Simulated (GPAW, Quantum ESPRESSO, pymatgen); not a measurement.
# YRh2: is the PBEsol cell converged?, part 2 of 2

A determination of YRh2 (Zeitschrift fuer Metallkunde 64 197 1973; from the Crystallography Open Database) has the symmetry Fd-3m by its coordinates and, in the standard setting, a = 7.4980 Å; the temperature isn't stated. Of 2 other database entries left by a screen for date, conditions and known doubts (one for each paper, copies merged, outliers from papers on other subjects dropped), 1 agrees within 0.3 % on the edges; their volumes differ by -1.6 to -0.4 %. The calculations give a static lattice, without the thermal and zero-point expansion that the measured cell holds, so a cell somewhat smaller than measured can be the better one. The base settings aren't converged: a higher cutoff moves the PBEsol volume by +0.5 %. Before PBEsol is judged against this, how far do numerical settings move its result?

Plane-wave DFT relaxations.

So far. Step 4 (PBEsol, cutoff 735 eV): PBEsol, cutoff 735 eV: volume error -2.1 %, against -2.5 % for PBEsol; the edges move by 0.15 % at most. Step 5 (PBEsol, k-mesh 6×6×6): PBEsol, k-mesh 6×6×6: volume error -2.5 %, against -2.5 % for PBEsol; the edges move by 0.00 % at most.

## Step 6: PBEsol, k-mesh 10×10×10

Level of this step: DFT, PBEsol, plane waves, GBRV 1.5 ultrasoft potentials, scalar-relativistic, no spin, cell and ions relaxed at zero pressure, no thermal or zero-point expansion (Quantum ESPRESSO).

This run takes the base input with another k-mesh, to see whether the cell has converged in Brillouin-zone sampling.

Input file pw.in:

```
&control
  calculation = 'vc-relax'
  pseudo_dir = './'
  outdir = './tmp'
  disk_io = 'none'
  tstress = .true.
  tprnfor = .true.
  forc_conv_thr = 3.89e-04
  etot_conv_thr = 1.0e-4
  nstep = 60
/
&system
  ibrav = 0
  nat = 6
  ntyp = 2
  ecutwfc = 40
  ecutrho = 240
  occupations = 'smearing'
  smearing = 'fd'
  degauss = 0.00367
/
&electrons
  conv_thr = 3.0e-08
  mixing_beta = 0.4
  electron_maxstep = 120
/
&ions
/
&cell
  press_conv_thr = 0.15
/
ATOMIC_SPECIES
  Y 88.906 y_pbesol_v1.4.uspp.F.UPF
  Rh 102.906 rh_pbesol_v1.4.uspp.F.UPF
CELL_PARAMETERS angstrom
  0.00000000 3.74900000 3.74900000
  3.74900000 0.00000000 3.74900000
  3.74900000 3.74900000 0.00000000
ATOMIC_POSITIONS crystal
  Y 0.00000000 0.00000000 0.00000000
  Y 0.25000000 0.25000000 0.25000000
  Rh 0.62500000 0.62500000 0.62500000
  Rh 0.12500000 0.62500000 0.62500000
  Rh 0.62500000 0.62500000 0.12500000
  Rh 0.62500000 0.12500000 0.62500000
K_POINTS automatic
  10 10 10 0 0 0
```

On the command line:

```
OMP_NUM_THREADS=1 mpirun -n 4 pw.x -nk 4 -in pw.in > pw.x.log
```

Log:

```text
[banner, memory and clock lines left out]
Program PWSCF v.7.5 starts

          URL

     Message from routine setup:
     using ibrav=0 with symmetry is DISCOURAGED, use correct ibrav instead

     G-vector sticks info

     bravais-lattice index     =            0
     lattice parameter (alat)  =      10.0191  a.u.
     unit-cell volume          =     711.1692 (a.u.)^3
     number of atoms/cell      =            6
[...]
Computing stress (Cartesian axis) and pressure

     negative rho (up, down):  2.296E-01 0.000E+00
          total   stress  (Ry/bohr**3)                   (kbar)     P=       -3.51
[...]
0.00000000  -0.00002383  -0.00000000            0.00       -3.51       -0.00
   0.00000000  -0.00000000  -0.00002383            0.00       -0.00       -3.51

     Message from routine punch:
     Nothing written, as per user request (disk_io='none')

     [... timings left out ...]
[key lines of the parts left out:]
!    total energy              =    -870.27433055 Ry
the Fermi energy is    17.5450 ev
convergence has been achieved in  13 iterations
```

Wall time 9.3 min (4 MPI ranks of AMD EPYC 7571, shared host); peak memory 0.75 GiB; 37 min of CPU time.

Conventional cell: a = 7.4345 Å (-0.85 %); volume 17.122 Å³ an atom.

The last calculation, on a fresh basis, leaves -0.35 GPa. That residue limits the comparison, and a cutoff test may show a larger error.

PBEsol, k-mesh 10×10×10: volume error -2.5 %, against -2.5 % for PBEsol; the edges move by 0.00 % at most.

## Step 7: PBEsol (QE, PseudoDojo)

The next run changes the settings shown in the input.

Edit pw.in of step 6 so:

```diff
@@ -15,4 +15,4 @@
   ntyp = 2
-  ecutwfc = 40
-  ecutrho = 240
+  ecutwfc = 84
+  ecutrho = 336
   occupations = 'smearing'
@@ -32,4 +32,4 @@
 ATOMIC_SPECIES
-  Y 88.906 y_pbesol_v1.4.uspp.F.UPF
-  Rh 102.906 rh_pbesol_v1.4.uspp.F.UPF
+  Y 88.906 Y.upf
+  Rh 102.906 Rh.upf
 CELL_PARAMETERS angstrom
@@ -46,2 +46,2 @@
 K_POINTS automatic
-  10 10 10 0 0 0
+  8 8 8 0 0 0
```

Log:

```text
[banner, memory and clock lines left out]
Program PWSCF v.7.5 starts

          URL

     Message from routine setup:
     using ibrav=0 with symmetry is DISCOURAGED, use correct ibrav instead

     G-vector sticks info

     bravais-lattice index     =            0
     lattice parameter (alat)  =      10.0191  a.u.
     unit-cell volume          =     711.1692 (a.u.)^3
     number of atoms/cell      =            6
     number of atomic types    =            2
     number of electrons       =        90.00
     number of Kohn-Sham states=           54
     kinetic-energy cutoff     =      84.0000  Ry
     charge density cutoff     =     336.0000  Ry
     scf convergence threshold =      3.0E-08
     mixing beta               =       0.4000
     number of iterations used =            8  plain     mixing
     energy convergence thresh.=      1.0E-04
     force convergence thresh. =      3.9E-04
     press convergence thresh. =      1.5E-01
     Exchange-correlation= PBESOL
                           (   1   4  10   8   0   0   0)
     nstep                     =           60

     celldm(1)=  10.019114  celldm(2)=   0.000000  celldm(3)=   0.000000
     celldm(4)=   0.000000  celldm(5)=   0.000000  celldm(6)=   0.000000

     crystal axes: (cart. coord. in units of alat)
               a(1) = (   0.000000   0.707107   0.707107 )
               a(2) = (   0.707107   0.000000   0.707107 )
               a(3) = (   0.707107   0.707107   0.000000 )

     reciprocal axes: (cart. coord. in units 2 pi/alat)
               b(1) = ( -0.707107  0.707107  0.707107 )
               b(2) = (  0.707107 -0.707107  0.707107 )
               b(3) = (  0.707107  0.707107 -0.707107 )

     PseudoPot. # 1 for Y  read from file:
     ./Y.upf
     Pseudo is Norm-conserving + core correction, Zval = 11.0
     Generated using ONCVPSP code by D. R. Hamann
     Using radial grid of 1746 points,  6 beta functions with:
                l(1) =   0
                l(2) =   0
                l(3) =   1
[...]
PseudoPot. # 2 for Rh read from file:
     ./Rh.upf
     Pseudo is Norm-conserving + core correction, Zval = 17.0
     Generated using ONCVPSP code by D. R. Hamann
     Using radial grid of 1568 points,  6 beta functions with:
[...]
atomic species   valence    mass     pseudopotential
     Y                11.00    88.90600     Y ( 1.00)
     Rh               17.00   102.90600     Rh( 1.00)

     48 Sym. Ops., with inversion, found (24 have fractional translation)

   Cartesian axes

     site n.     atom                  positions (alat units)
         1        Y      tau(   1) = (   0.0000000   0.0000000   0.0000000  )
         2        Y      tau(   2) = (   0.3535534   0.3535534   0.3535534  )
[...]
number of atoms/cell      =            6
     number of atomic types    =            2
     number of electrons       =        90.00
     number of Kohn-Sham states=           54
     kinetic-energy cutoff     =      84.0000  Ry
     charge density cutoff     =     336.0000  Ry
     scf convergence threshold =      3.0E-10
     mixing beta               =       0.4000
     number of iterations used =            8  plain     mixing
     press convergence thresh. =      1.5E-01
     Exchange-correlation= PBESOL
                           (   1   4  10   8   0   0   0)

     celldm(1)=  10.019114  celldm(2)=   0.000000  celldm(3)=   0.000000
     celldm(4)=   0.000000  celldm(5)=   0.000000  celldm(6)=   0.000000

     crystal axes: (cart. coord. in units of alat)
               a(1) = (   0.000000   0.702111   0.702111 )
               a(2) = (   0.702111   0.000000   0.702111 )
               a(3) = (   0.702111   0.702111  -0.000000 )

     reciprocal axes: (cart. coord. in units 2 pi/alat)
               b(1) = ( -0.712138  0.712138  0.712138 )
               b(2) = (  0.712138 -0.712138  0.712138 )
               b(3) = (  0.712138  0.712138 -0.712138 )

     PseudoPot. # 1 for Y  read from file:
     ./Y.upf
     Pseudo is Norm-conserving + core correction, Zval = 11.0
     Generated using ONCVPSP code by D. R. Hamann
     Using radial grid of 1746 points,  6 beta functions with:
[...]
PseudoPot. # 2 for Rh read from file:
     ./Rh.upf
     Pseudo is Norm-conserving + core correction, Zval = 17.0
     Generated using ONCVPSP code by D. R. Hamann
     Using radial grid of 1568 points,  6 beta functions with:
[...]
l(5) =   2
                l(6) =   2

     atomic species   valence    mass     pseudopotential
     Y                11.00    88.90600     Y ( 1.00)
     Rh               17.00   102.90600     Rh( 1.00)

     48 Sym. Ops., with inversion, found (24 have fractional translation)

   Cartesian axes

     site n.     atom                  positions (alat units)
         1        Y      tau(   1) = (   0.0000000   0.0000000  -0.0000000  )
         2        Y      tau(   2) = (   0.3510553   0.3510553   0.3510553  )
[...]
5        Rh     tau(   5) = (   0.5265830   0.5265830   0.8776383  )
         6        Rh     tau(   6) = (   0.5265830   0.8776383   0.5265830  )

     number of k points=    29  Fermi-Dirac smearing, width (Ry)=  0.0037
     [... k-point list left out ...]

     Dense  grid:    72377 G-vectors     FFT dimensions: (  60,  60,  60)

     Initial potential from superposition of free atoms

     starting charge      89.9895, renormalised to      90.0000
     Starting wfcs are   60 randomized atomic wfcs

     per-process dynamical memory:   135.3 Mb

     Self-consistent Calculation

[...]
ethr =  4.94E-09,  avg # of iterations =  2.2

     total energy              =   -1101.17196040 Ry
     estimated scf accuracy    <       0.00000033 Ry

     iteration # 10     ecut=    84.00 Ry     beta= 0.40
     Davidson diagonalization with overlap
     ethr =  3.72E-10,  avg # of iterations =  2.0

     total energy              =   -1101.17196047 Ry
     estimated scf accuracy    <       0.00000002 Ry

     iteration # 11     ecut=    84.00 Ry     beta= 0.40
     Davidson diagonalization with overlap
[key lines of the parts left out:]
the Fermi energy is    18.1305 ev
convergence has been achieved in   7 iterations
```

Elapsed: 13 min, on 4 MPI ranks; peak memory 0.76 GiB.

The run was cut off at its time limit.

The time limit ended the run. More cores or a longer limit might finish it.

## Step 8: All runs together

```tsv
run	Δa (%)	ΔV (%)	wall time
PBEsol	-0.85	-2.5	7.4 min
PBEsol, k-mesh 4×4×4	-0.80	-2.4	2.6 min
PBEsol, cutoff 735 eV	-0.70	-2.1	12 min
PBEsol, k-mesh 6×6×6	-0.85	-2.5	3.5 min
PBEsol, k-mesh 10×10×10	-0.85	-2.5	9.3 min
```

Quantum ESPRESSO times are on 4 MPI ranks of AMD EPYC 7571, shared host.

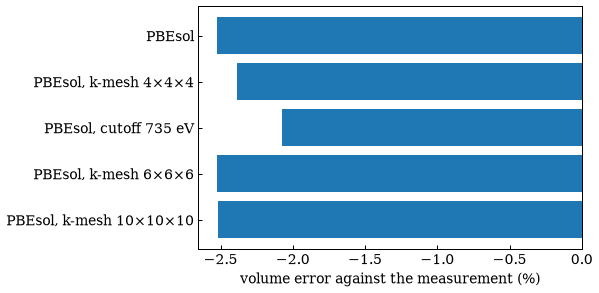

Volume error of each run; bars to the left are cells smaller than measured.

## Step 9: Outcome

```yaml
measured_volume: 17.564 Å³ an atom
pbesol_base_settings: 17.120 Å³ an atom (-2.5 %)
range_over_the_runs_of_the_table: -2.5 to -2.1 %
```

In words: Among the runs of the table, settings move the PBEsol volume by 0.5 points at most (PBEsol, cutoff 735 eV) and single edges by 0.15 %, against a volume error of -2.5 % in the base run. A denser mesh and a higher cutoff move no edge by more than 0.16 %, so the base run isn't converged beyond that, and a plateau wasn't shown. Thermal and zero-point motion add to the measured volume, from a few tenths of a percent in stiff or open networks to a few percent in soft salts, soft metals and crystals of the lightest elements. A static lattice lacks it, so the fair target lies below the measured volume, by an amount that wasn't calculated. The other entries differ from the reference by up to 1.6 % in volume. The series held 10 more runs that this account leaves out, of which 2 used unsound settings on purpose and 1 other didn't finish. Their results may lie outside the ranges given here.

[Logs are printed without paths, hosts, clocks, repeated set-up lines and the standing remarks that a program may print on its own settings, such as how far it seeks lower states.]

[Hosts, paths, dates, database ids (printed as entryN), source tags and the programs' standing remarks are cut or masked in the printed files.]

[Quantum ESPRESSO's closing line is left out.]
